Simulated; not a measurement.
# H_P in BP by PBEsol and r²SCAN

H on a P site (H_P) in BP (F4̄3m), in a supercell of 54 atoms, run with PBEsol and with r²SCAN, both on r²SCAN geometries. Chemical potentials are those of the pure elements in each functional. For P that is the P-rich limit. Other conditions shift all charge states alike, by an amount that depends on the compounds of H too. Each panel has its own valence edge at zero. The table lists the levels that lie inside the gap in both.

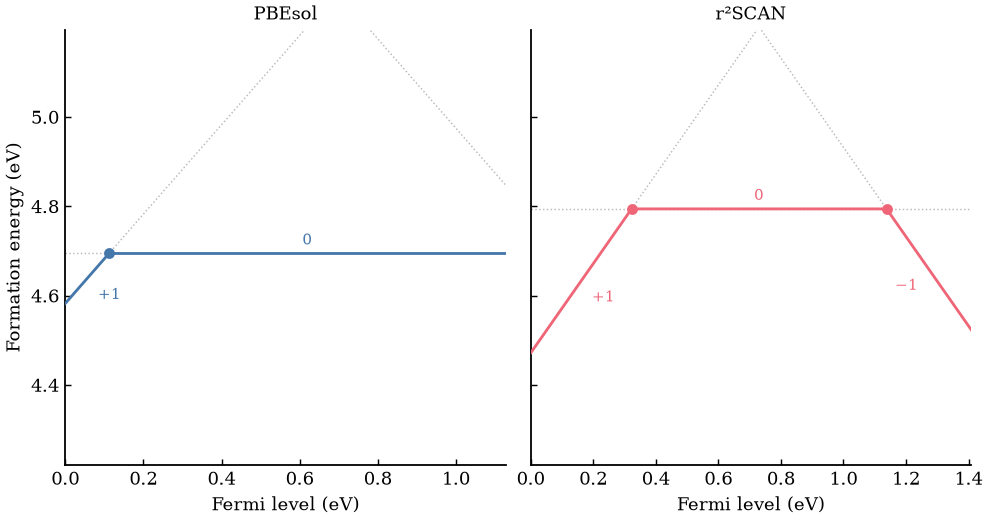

```
level above the valence edge (eV)  PBEsol  r²SCAN
                          ε(+1/0)    0.11    0.32
                              gap    1.13    1.41
```

The gap opens from 1.13 eV in PBEsol to 1.41 eV in r²SCAN. Through the gap the lowest state goes +1 → 0 in PBEsol and +1 → 0 → −1 in r²SCAN. ε(+1/0) moves up by 0.21 eV, counted from each one's valence edge. Under these conditions the neutral defect costs 4.69 eV in PBEsol and 4.79 eV in r²SCAN. Charge states from +2 to −1 were run. Charges whose carriers would sit in a band of the host aren't drawn. Levels within about 0.2 eV of a band edge can't be told from shallow ones in a cell of 54 atoms. Dotted lines continue the other charge states.

Unless a measurement is named, the values are calculated.

Measured cost of this study's runs, whether or not they are used above, all on 4 threads of Arm Neoverse V2, shared host:

| run | level | formula | atoms | charge | k-mesh | cutoff | runs | wall time |
| --- | --- | --- | --- | --- | --- | --- | --- | --- |
| relaxation of atoms | r2SCAN, spin-polarised | B27P26H | 54 | -1 to +2 | 2×2×2 | 500 eV | 4 | 7.3 to 9.2 min each |
| relaxation of atoms | r2SCAN | B27P26H | 54 | 0 to +2 | 2×2×2 | 500 eV | 2 | 2.5 to 2.9 min each |
| relaxation of atoms | r2SCAN | BP | 2 | 0 | 6×6×6 | 500 eV | 1 | 0.94 s |
| SCF and fields at the nuclei, from a saved state | r2SCAN, spin-polarised | B27P26H | 54 | -1 to +2 | 2×2×2 | 500 eV | 4 | 44 to 49 s each |
| SCF, from a saved state | r2SCAN | B27P26H | 54 | 0 to +2 | 2×2×2 | 500 eV | 6 | 19 to 36 s each |
| SCF and bands | r2SCAN | BP | 2 | 0 | 6×6×6 | 500 eV | 1 | 1.6 s |
| place-levels (post-processing) | r2SCAN | B27P26H | 54 | 0 | – | – | 1 | 0.47 s |
| SCF | PBEsol, spin-polarised | B27P26H | 54 | -1 to +2 | 2×2×2 | 420 eV | 4 | 42 to 50 s each |
| SCF | PBEsol | B27P26H | 54 | 0 to +2 | 2×2×2 | 420 eV | 2 | 14 to 15 s each |
| SCF and bands | PBEsol | BP | 2 | 0 | 6×6×6 | 420 eV | 1 | 1.1 s |
| place-levels (post-processing) | PBEsol | B27P26H | 54 | 0 | – | – | 1 | 0.26 s |

Each time is that of one step. Some steps read the files of earlier runs, which need not all be listed here.
